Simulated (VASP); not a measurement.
# Absorption of RbCdF3 from time-dependent hybrids, part 5 of 5

Wanted: excitation energies of RbCdF3 by functional. The cell has space group Pm-3m, a computed entry that need not be the common form of this compound. The start is a computed cell from the Materials Project.

VASP 6.6.1, plane waves and PAW; the level of theory is named at each step.

So far, lowest excitation (eV): step 5 (casida equation on LDA, time-dependent LDA, Casida form) 4.46; step 6 (random-phase approximation on LDA, RPA spectrum on LDA) 4.46; step 10 (casida equation on PBE0, time-dependent PBE0, Casida form) 7.07; step 11 (random-phase approximation on PBE0, RPA spectrum on PBE0) 7.69.

### 13. Ground state at PBE-EpsX

This step: PBE-EpsX; plane waves and PAW (Cd, Rb_sv, F) (VASP 6.6.1).

The orbitals come from a self-consistent PBE-EpsX run. EDIFF is tight for accurate orbitals, and a narrow smearing avoids fractional occupations. PBE-EpsX is PBE with a share of exact exchange equal to one over the dielectric constant found above.

File INCAR:

```
SYSTEM = RbCdF3
PREC = Accurate
ENCUT = 420
EDIFF = 1E-08
NELM = 100
ISMEAR = 0
SIGMA = 0.01
LREAL = .FALSE.
ALGO = Normal
LHFCALC = .TRUE.
AEXX = 0.403
GGA = PE
LASPH = .TRUE.
NBANDS = 27
PRECFOCK = Fast
LORBIT = 11
LWAVE = .TRUE.
LCHARG = .FALSE.
KPAR = 4
```

File POSCAR:

```
RbCdF3
1.0
    4.4249807300      0.0000000000      0.0000000000
    0.0000000000      4.4249807300      0.0000000000
    0.0000000000      0.0000000000      4.4249807300
Cd Rb F
1 1 3
Direct
    0.5000000000      0.5000000000      0.5000000000
    0.0000000000      0.0000000000      0.0000000000
    0.0000000000      0.5000000000      0.5000000000
    0.5000000000      0.0000000000      0.5000000000
    0.5000000000      0.5000000000      0.0000000000
```

File KPOINTS:

```
Automatic mesh
0
Gamma
4 4 4
0 0 0
```

Potentials, in the order of the species: Cd, Rb_sv and F (PBE family, release 64).

Command:

```console
$ mpirun -np 4 vasp_std
```

What it wrote:

```text
[... set-up lines as in an earlier step ...]
 entering main loop
       N       E                     dE             d eps       ncg     rms          rms(c)
DAV:   1    -0.299265078060E+02   -0.29927E+02   -0.41393E+00   548   0.161E+01    0.328E+00
DAV:   2    -0.299151991789E+02    0.11309E-01   -0.27142E-01   566   0.413E+00    0.207E+00
DAV:   3    -0.298614109998E+02    0.53788E-01   -0.17717E-01   612   0.314E+00    0.111E+00
DAV:   4    -0.298665055250E+02   -0.50945E-02   -0.34920E-02   601   0.142E+00    0.762E-01
DAV:   5    -0.298650111225E+02    0.14944E-02   -0.25176E-03   620   0.626E-01    0.466E-01
DAV:   6    -0.298644521600E+02    0.55896E-03   -0.20981E-03   564   0.410E-01    0.273E-01
DAV:   7    -0.298644489256E+02    0.32343E-05   -0.28633E-04   586   0.139E-01    0.158E-01
DAV:   8    -0.298644019300E+02    0.46996E-04   -0.24713E-05   701   0.662E-02    0.931E-02
DAV:   9    -0.298643926862E+02    0.92437E-05   -0.31884E-05   613   0.448E-02    0.559E-02
DAV:  10    -0.298643932112E+02   -0.52500E-06   -0.70030E-06   621   0.220E-02    0.353E-02
DAV:  11    -0.298643932245E+02   -0.13244E-07   -0.18489E-06   621   0.145E-02    0.218E-02
DAV:  12    -0.298643935199E+02   -0.29542E-06   -0.85622E-07   605   0.902E-03    0.133E-02
DAV:  13    -0.298643937289E+02   -0.20904E-06   -0.23560E-07   613   0.435E-03    0.798E-03
DAV:  14    -0.298643938399E+02   -0.11096E-06   -0.10620E-07   605   0.260E-03    0.484E-03
DAV:  15    -0.298643939028E+02   -0.62877E-07   -0.52240E-08   597   0.180E-03    0.300E-03
DAV:  16    -0.298643939349E+02   -0.32119E-07   -0.22265E-08   573   0.127E-03    0.186E-03
DAV:  17    -0.298643939506E+02   -0.15678E-07   -0.96992E-09   418   0.886E-04    0.115E-03
DAV:  18    -0.298643939570E+02   -0.64470E-08   -0.51421E-09   442   0.643E-04
   1 F= -.29864394E+02 E0= -.29864394E+02  d E =-.185520E-51
 writing wavefunctions
```

Elapsed: 8.8 min, on 4 MPI ranks of AMD EPYC 7R43, shared host; peak memory 0.67 GiB; 33 min of CPU time.

OUTCAR, selected parts (step 13):

```text
   NELECT =      42.0000    total number of electrons

 E-fermi :  -4.3189

 k-point     1 :       0.0000    0.0000    0.0000
  band No.  band energies     occupation
    ...
     17      -6.5179      2.00000
     18      -6.5179      2.00000
     19      -6.2683      2.00000
     20      -6.2683      2.00000
     21      -6.2683      2.00000
     22       3.2882      0.00000
     23       8.0194      0.00000
     24       8.0194      0.00000
     25       9.3267      0.00000
     26      10.8614      0.00000
    ...

  FREE ENERGIE OF THE ION-ELECTRON SYSTEM (eV)
  ---------------------------------------------------
  free  energy   TOTEN  =       -29.8643939570 eV

  energy  without entropy=      -29.8643939570  energy(sigma->0) =      -29.86439396

[... 10 parts as in an earlier step ...]

[... 9 further parts left out ...]
```

Numbers from this step:

| Property | Result |
| --- | --- |
| free energy (TOTEN) | -29.86 eV |
| Fermi energy | -4.319 eV |
| gap on the k-mesh | 7.712 eV |
| least direct gap on the k-mesh | 9.556 eV |

### 14. Empty bands, functional PBE-EpsX, ε 2.47915

ALGO = Exact diagonalises the converged Hamiltonian in one step, and LOPTICS writes the k-derivatives of the orbitals (WAVEDER), which give the transition dipoles.

File INCAR:

```
SYSTEM = RbCdF3
PREC = Accurate
ENCUT = 420
ISMEAR = 0
SIGMA = 0.01
LREAL = .FALSE.
LHFCALC = .TRUE.
AEXX = 0.403
GGA = PE
LASPH = .TRUE.
NBANDS = 40
PRECFOCK = Fast
ALGO = Exact
NELM = 1
LWAVE = .TRUE.
LCHARG = .FALSE.
LOPTICS = .TRUE.
NEDOS = 1000
CSHIFT = 0.1
```

POSCAR is that of step 13.

KPOINTS is that of step 13.

The run starts from files that an earlier step left in the folder.

Command:

```console
$ mpirun -np 4 vasp_std
```

What it wrote:

```text
[... set-up lines as in an earlier step ...]
 entering main loop
       N       E                     dE             d eps       ncg     rms          rms(c)
DIA:   1    -0.298643939638E+02   -0.29864E+02    0.00000E+00     0   0.000E+00
   1 F= -.29864394E+02 E0= -.29864394E+02  d E =-.601058E-23
 writing wavefunctions
 optical routines
 imaginary and real dielectric function
 recalculating local potential from charge density
 direction            1
 direction            2
 direction            3
```

Elapsed: 30 min, on 4 MPI ranks; peak memory 1.6 GiB; 2 h of CPU time.

OUTCAR, selected parts (step 14):

```text
 POSITION                                       TOTAL-FORCE (eV/Angst)
 -----------------------------------------------------------------------------------
      2.21249      2.21249      2.21249         0.000000      0.000000      0.000000
      0.00000      0.00000      0.00000         0.000000      0.000000      0.000000
      0.00000      2.21249      2.21249         0.000000      0.000000      0.000000
      2.21249      0.00000      2.21249         0.000000      0.000000      0.000000
      2.21249      2.21249      0.00000         0.000000      0.000000      0.000000
 -----------------------------------------------------------------------------------
    total drift:                               -0.000000     -0.000000     -0.000000

  FREE ENERGIE OF THE ION-ELECTRON SYSTEM (eV)
  ---------------------------------------------------
  free  energy   TOTEN  =       -29.8643939638 eV

  energy  without entropy=      -29.8643939638  energy(sigma->0) =      -29.86439396

[... 2 parts as in an earlier step ...]

[... 1 further part left out ...]
[key lines of the parts left out:]
E-fermi :  -4.3567
```

### 15. Casida equation on PBE-EpsX

This step: time-dependent PBE-EpsX, Casida form; plane waves and PAW (Cd, Rb_sv, F) (VASP 6.6.1).

The Casida equation, in the Tamm-Dancoff approximation (ANTIRES = 0), couples the pairs by a local exchange-correlation kernel and by exact exchange, which attracts electron and hole.

File INCAR:

```
SYSTEM = RbCdF3
PREC = Accurate
ENCUT = 420
ISMEAR = 0
SIGMA = 0.01
LREAL = .FALSE.
LHFCALC = .TRUE.
AEXX = 0.403
GGA = PE
LASPH = .TRUE.
NBANDS = 40
PRECFOCK = Fast
ALGO = TDHF
NBANDSO = 6
NBANDSV = 4
OMEGAMAX = 25
NEDOS = 1000
CSHIFT = 0.1
LWAVE = .FALSE.
LCHARG = .FALSE.
ANTIRES = 0
LFXC = .TRUE.
LADDER = .TRUE.
```

POSCAR is that of step 14.

KPOINTS is that of step 14.

The WAVECAR or CHGCAR of an earlier step is read.

Command:

```console
$ mpirun -np 4 vasp_std
```

What it wrote:

```text
[banner, memory and clock lines left out]
 LDA part: xc-table for (Slater+PW92), standard interpolation
 found WAVECAR, reading the header
 POSCAR, INCAR and KPOINTS ok, starting setup
 FFT: planning ... GRIDC
 FFT: planning ... GRID_SOFT
 FFT: planning ... GRID
 reading WAVECAR
 the WAVECAR file was read successfully
 initial charge from wavefunction
 available memory per node:    164.28 GB, setting MAXMEM to    168225

 The Fermi energy was updated, please check that it is located mid-gap
 values below the HOMO (VB) or above the LUMO (CB) will cause erroneous energies
 E-fermi :  -0.5678

 Doing            0  frequencies on each core in blocks of            0
 parallelization over k-points
 Using distributed matrix
 Using distributed eigensolver
 allocating two-electron 4 orbital integral table    6    4    6    4
 BSE setting up matrix
 available memory per node:    164.25 GB, setting MAXMEM to    168190
 Calculate matrix elements of the BSE Hamiltonian:
 Workload is divided into blocks of two-electron 4 orbital integrals computed in
  parallel.
 Each block/integral has dimensions  of (   6,   4,   6,   4) orbitals
 Total number of blocks/integrals:                 2080
 Number of spins:                                     1
 Number of kpoints:                                  64
 Spin channel:                                        1
  Number of blocks of unoccupied bands:               1
  Number of blocks of occupied bands:                 1
 Number of rows/columns of blocks:                   64

                                                        Time (sec)
               Integrals                 Ranks       Real         CPU
  [         1 -        256/      2080]     4         0.99        0.00
  [       257 -        512/      2080]     4         1.96        0.00
  [       513 -        768/      2080]     4         2.91        0.00
  [       769 -       1024/      2080]     4         3.88        0.00
  [      1025 -       1280/      2080]     4         4.86        0.00
  [      1281 -       1536/      2080]     4         5.83        0.00
  [      1537 -       1792/      2080]     4         6.81        0.00
  [      1793 -       2048/      2080]     4         7.81        0.00
  [      2049 -       2080/      2080]     4         8.04        0.00

[... 5 parts as in an earlier step ...]
```

The job ended after 12 s (4 MPI ranks; peak memory 0.67 GiB).

OUTCAR, selected parts (step 15):

```text
   NELECT =      42.0000    total number of electrons

 E-fermi :  -0.5678

[... 8 parts as in an earlier step ...]

[... 2 further parts left out ...]
```

Numbers from this step:

| Item | Value |
| --- | --- |
| lowest excitation | 8.483 eV |
| direct gap less the lowest excitation | 1.074 eV |

The imaginary dielectric function has structure finer than the step of the table below, so its rows give means over 1 eV, whole bins alone (the curve runs from 0 to 25 eV). Peaks (eV: height): xx 8.5: 2.22, 9.2: 3.67, 10.3: 1.40, 12.3: 0.794; zz 8.5: 2.21, 9.2: 3.67, 10.3: 1.39, 12.3: 0.772.

From 6 filled and 4 empty bands alone, without any pair above OMEGAMAX = 25 eV, so strength is missing wherever others contribute; lines are broadened by CSHIFT, which also makes the tail under the first line. Imaginary dielectric function against photon energy; means over each step:

```
photon energy (eV)       xx       zz
                 1   5.4e-4   5.2e-4
                 2  0.00112  0.00112
                 3  0.00191  0.00191
                 4  0.00308  0.00306
                 5  0.00509  0.00506
                 6  0.00934  0.00925
                 7   0.0228   0.0225
                 8    0.409    0.400
                 9     1.29     1.29
                10    0.551    0.549
                11    0.441    0.426
                12    0.481    0.492
                13    0.479    0.477
                14    0.209    0.206
                15    0.109   0.0910
                16   0.0328   0.0295
                17  0.00531  0.00504
                18  0.00314  0.00304
                19  0.00217  0.00211
                20  0.00161  0.00157
                21  0.00124  0.00122
                22   1.0e-3   9.8e-4
                23   8.1e-4   7.9e-4
                24   6.7e-4   6.6e-4
```

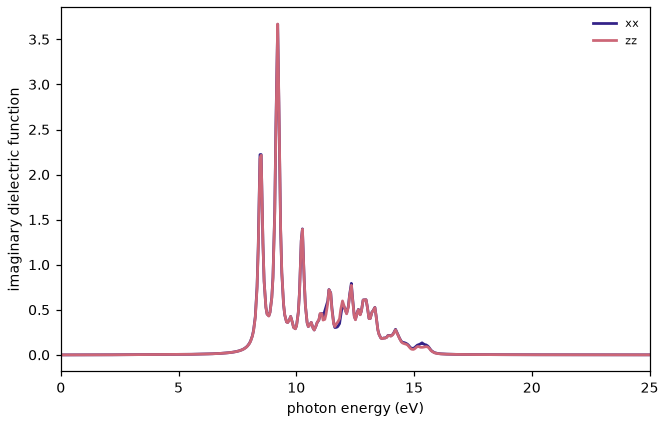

Imaginary dielectric function against photon energy.

Some of the lowest 40 states alone, with states under 2.5 meV apart joined, scaled to the strongest line shown. Exciton lines, with heights relative to the strongest:

```
position (eV)  lines merged  oscillator strength
        8.484             3                   63
        8.697             3                  0.0
        9.203             3                  100
        9.433             2                  0.0
        9.438             3                  0.0
        9.496             1                  0.0
        9.498             2                  0.0
        9.565             3                  0.0
        9.648             3                  1.0
        9.672             1                  0.0
        9.681             3                  0.0
        9.738             3                  0.0
```

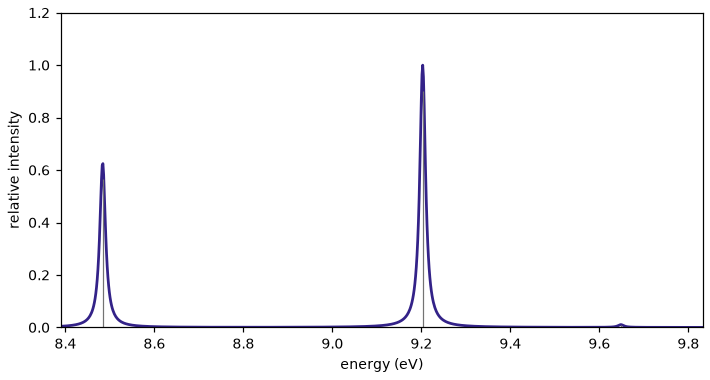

The exciton spectrum, broadened with Lorentzians of width 0.016 eV; bars mark the lines.

The lowest excitation lies at 8.483 eV, -1074 meV against the direct gap of these orbitals. No second mesh in this session tests these energies, peaks and heights, and most of the distance from the gap can be the mesh's own exchange term.

### 16. Random-phase approximation on PBE-EpsX

This step: RPA spectrum on PBE-EpsX; plane waves and PAW (Cd, Rb_sv, F) (VASP 6.6.1).

With the exchange-correlation kernel off, only the local fields remain: the random-phase approximation.

Edit INCAR of step 15 so:

```diff
@@ -21,3 +21,3 @@
 ANTIRES = 0
-LFXC = .TRUE.
-LADDER = .TRUE.
+LFXC = .FALSE.
+LADDER = .FALSE.
```

POSCAR is that of step 15.

KPOINTS is that of step 15.

Command:

```console
$ mpirun -np 4 vasp_std
```

What it wrote:

```text
[banner, memory and clock lines left out]
 LDA part: xc-table for (Slater+PW92), standard interpolation
 found WAVECAR, reading the header
 POSCAR, INCAR and KPOINTS ok, starting setup
 FFT: planning ... GRIDC
 FFT: planning ... GRID_SOFT
 FFT: planning ... GRID
 reading WAVECAR
 the WAVECAR file was read successfully
 initial charge from wavefunction
 available memory per node:    164.49 GB, setting MAXMEM to    168433

 Doing            0  frequencies on each core in blocks of            0
 parallelization over k-points
 Using distributed matrix
 Using distributed eigensolver
 allocating two-electron 4 orbital integral table    6    4    6    4
 BSE setting up matrix
 available memory per node:    164.45 GB, setting MAXMEM to    168392
 Calculate matrix elements of the BSE Hamiltonian:
 Workload is divided into blocks of two-electron 4 orbital integrals computed in
  parallel.
 Each block/integral has dimensions  of (   6,   4,   6,   4) orbitals
 Total number of blocks/integrals:                 2080
 Number of spins:                                     1
 Number of kpoints:                                  64
 Spin channel:                                        1
  Number of blocks of unoccupied bands:               1
  Number of blocks of occupied bands:                 1
 Number of rows/columns of blocks:                   64

                                                        Time (sec)
               Integrals                 Ranks       Real         CPU
  [         1 -        256/      2080]     4         0.59        0.00
  [       257 -        512/      2080]     4         1.19        0.00
  [       513 -        768/      2080]     4         1.78        0.00
  [       769 -       1024/      2080]     4         2.38        0.00
  [      1025 -       1280/      2080]     4         2.97        0.00
  [      1281 -       1536/      2080]     4         3.59        0.00
  [      1537 -       1792/      2080]     4         4.19        0.00
  [      1793 -       2048/      2080]     4         4.77        0.00
  [      2049 -       2080/      2080]     4         4.91        0.00

[... 6 parts as in an earlier step ...]
```

Run time: 8.4 s. Hardware: 4 MPI ranks; peak memory 0.66 GiB; 30 s of CPU time.

From OUTCAR (step 16):

```text
   NELECT =      42.0000    total number of electrons

 E-fermi :  -0.5678

[... 8 parts as in an earlier step ...]

[... 2 further parts left out ...]
```

Numbers from this step:

| Item | Value |
| --- | --- |
| lowest excitation | 9.560 eV |

The imaginary dielectric function has structure finer than the step of the table below, so its rows give means over 1 eV, whole bins alone (the curve runs from 0 to 25 eV). Peaks (eV: height): xx 10.6: 1.53, 11.3: 1.35, 12.5: 0.996, 12.8: 0.977, 13.8: 0.777, 14.6: 0.844, 15.5: 1.03; zz 10.6: 1.53, 11.3: 1.35, 12.5: 0.995, 12.8: 0.978, 13.8: 0.777, 14.6: 0.844, 15.5: 1.01.

From 6 filled and 4 empty bands alone, without any pair above OMEGAMAX = 25 eV, so strength is missing wherever others contribute; lines are broadened by CSHIFT, which also makes the tail under the first line. Imaginary dielectric function against photon energy; means over each step:

```
photon energy (eV)       xx       zz
                 1   2.6e-4   2.6e-4
                 2   5.4e-4   5.4e-4
                 3   8.7e-4   8.7e-4
                 4  0.00130  0.00130
                 5  0.00190  0.00189
                 6  0.00280  0.00279
                 7  0.00439  0.00437
                 8  0.00791  0.00789
                 9   0.0384   0.0384
                10    0.168    0.168
                11    0.817    0.817
                12    0.513    0.509
                13    0.666    0.666
                14    0.566    0.565
                15    0.746    0.744
                16    0.441    0.407
                17   0.0571   0.0538
                18   0.0103  0.00984
                19  0.00545  0.00529
                20  0.00350  0.00342
                21  0.00246  0.00240
                22  0.00183  0.00179
                23  0.00142  0.00139
                24  0.00112  0.00111
```

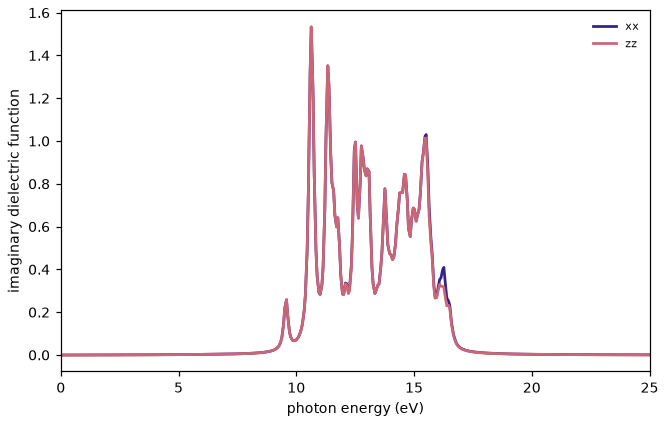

Imaginary dielectric function against photon energy.

The lowest excitation lies at 9.560 eV, +4 meV against the direct gap of these orbitals. No second mesh in this session tests these energies, peaks and heights.

### 17. Summary

This step: time-dependent LDA, PBE0, PBE-EpsX; plane waves and PAW (VASP 6.6.1).

No new run; the numbers come from the runs before.

Cost is wall time times ranks on a shared host, for this step alone, without the steps before it. Excitations by level:

```
                      level  first excitation (eV)  cost (core minutes)
     Casida equation on LDA                  4.457                 0.81
       random phases on LDA                  4.459                 0.87
    Casida equation on PBE0                  7.073                 0.96
      random phases on PBE0                   7.69                 0.69
Casida equation on PBE-EpsX                  8.483                 0.79
  random phases on PBE-EpsX                   9.56                 0.56
```

### 18. What came out

| Property | Result |
| --- | --- |
| Casida equation on LDA | lowest vertical excitation 4.457 eV; direct gap 4.454 eV |
| RPA on LDA | lowest vertical excitation 4.459 eV; direct gap 4.454 eV |
| Casida equation on PBE0 | lowest vertical excitation 7.073 eV; direct gap 7.686 eV |
| RPA on PBE0 | lowest vertical excitation 7.690 eV; direct gap 7.686 eV |
| Casida equation on PBE-EpsX | lowest vertical excitation 8.483 eV; direct gap 9.556 eV |
| RPA on PBE-EpsX | lowest vertical excitation 9.560 eV; direct gap 9.556 eV |

**Reading.** Time-dependent PBE0 puts the lowest vertical singlet excitation at 7.073 eV, 0.61 eV below the direct gap of 7.686 eV; the states within 10 meV of it carry 29 % of the strength of the strongest such group among the lowest 40 states. Time-dependent PBE-EpsX puts the lowest vertical singlet excitation at 8.483 eV, 1.07 eV below the direct gap of 9.556 eV; the states within 10 meV of it carry 63 % of the strength of the strongest such group among the lowest 40 states. The exchange-correlation kernel and the attraction move the centre of weight of eps2 xx over the computed range by -1.60 eV against the run in the random-phase approximation on PBE0 (PBE0). The LDA kernel binds nothing: its lowest excitation, 4.457 eV, sits at the direct gap of 4.454 eV. For the hybrids, on a mesh this coarse most of the distance from the gap can come from the q = 0 term of the exact exchange, which falls with the number of k points, so it doesn't show which functional binds an exciton. These are vertical excitations; an indirect gap can lie lower. The spectra were run on one mesh, so the distance from the gap isn't shown to be converged; coarse meshes tend to overstate it. Direct gaps by functional: 4.454 eV at LDA, 7.686 eV at PBE0 and 9.556 eV at PBE-EpsX. Exact exchange widens them. Unscreened exchange converges slowly with the mesh, in the gaps as in the binding, and the two errors partly cancel in the excitation energy. Only the bands set by NBANDSO and NBANDSV form pairs, and any pair above OMEGAMAX = 25 eV is dropped, so the spectrum is that of this window; the window can cut degenerate bands. Spin-orbit coupling is left out; with Cd and Rb in the cell it can split or shift band edges, by an amount that depends on which atoms form them and isn't tested here. The given cell is kept, although it stands at -8.1 GPa at LDA and ENCUT = 420 eV, which holds the mismatch of the given cell with this functional and any basis-set error; the relaxation of the atoms, at LDA and ENCUT = 520 eV, gave -3.7 GPa. Not tabulated here, as repeats of values shown or as unfit to read for their mesh, reference level or band range: gaps (empty bands, relaxation); eps2 curves (empty bands); eps1 curves and static values (Casida equation, empty bands, random phases); line lists of runs without attraction (Casida equation, random phases).

[Lines on the potential files, build, host, timing and source positions are cut from VASP's logs without a mark.]

[Logs are printed without paths, hosts, clocks, repeated set-up lines and the standing remarks that a program may print on its own settings, such as how far it seeks lower states.]

[Hosts, paths, dates, database ids (printed as entryN), source tags and the programs' standing remarks are cut or masked in the printed files.]

[Pressures printed for these runs are not shown converged in the cutoff: they can be off by several GPa and have the wrong sign.]

[In band tables of VASP the shares of atoms and orbitals are scaled to a sum of 1 inside the atoms' spheres.]
